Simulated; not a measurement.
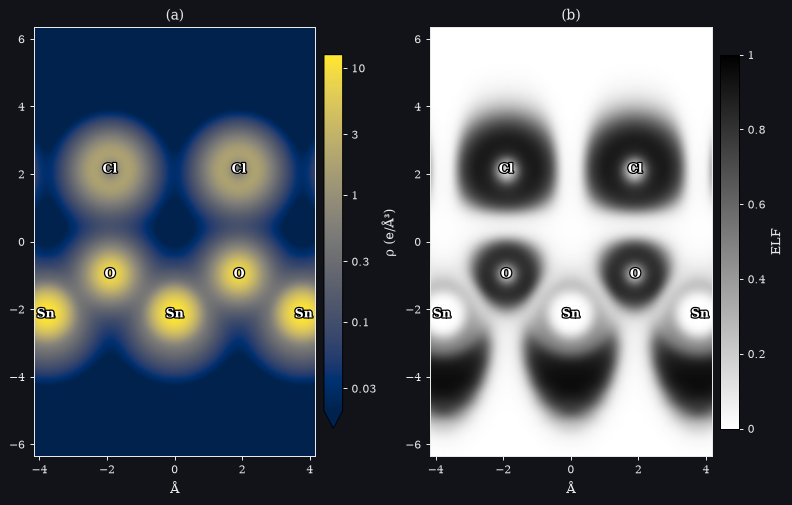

Figure. Sn2ClO2 (slab). (a) valence pseudo-density; (b) electron localisation function on the (010) plane of the calculation cell, a cut from vacuum to vacuum.

Not relaxed (largest force 0.4 eV/Å); the SCF solution may not be the lowest one; PAW files of the earlier set (soft_1); the program warned that a starting moment wasn't kept; spin-polarised.

All numbers below come from DFT PBE+D3(BJ), scalar-relativistic, plane waves, PAW.

```xyz
5
Lattice="3.8202 0.0000 0.0000 0.0000 3.8202 0.0000 0.0000 0.0000 17.8630" Properties=species:S:1:pos:R:3 pbc="T T T"
Sn    1.9101    0.0000    4.0001
O     0.0000    0.0000    5.1815
O     1.9101    1.9101    5.1815
Sn    0.0000    1.9101    6.3630
Cl    0.0000    0.0000    8.2931
```

What does the map show?

Answer.
- The section cuts through Sn, O and Cl sites.
- Sn–O (2.25 Å): the density is about 0.44 e/Å³ at the midpoint; the ELF peaks at about 0.85 in the valence shell of O, 0.6 Å from its nucleus, and is about 0.20 at the midpoint (no shared electron pair shows on this line).
- The density dies away to nearly zero in the vacuum.
- The ELF also peaks beside Cl, away from the bonds: lone-pair regions.

Run time: the PBE+D3(BJ) relaxation behind this (5 atoms in its input) needed 3.7 min of wall time on one thread of Intel Xeon Platinum 8488C (Sapphire Rapids), with a peak memory of 0.59 GiB. The command was `dft run input.yaml --threads 1 --pin off --max-ram 3072MiB --backend cpu --events-out ev --progress --plain --runs-dir out`. The host was shared with other jobs. The program was a development build.
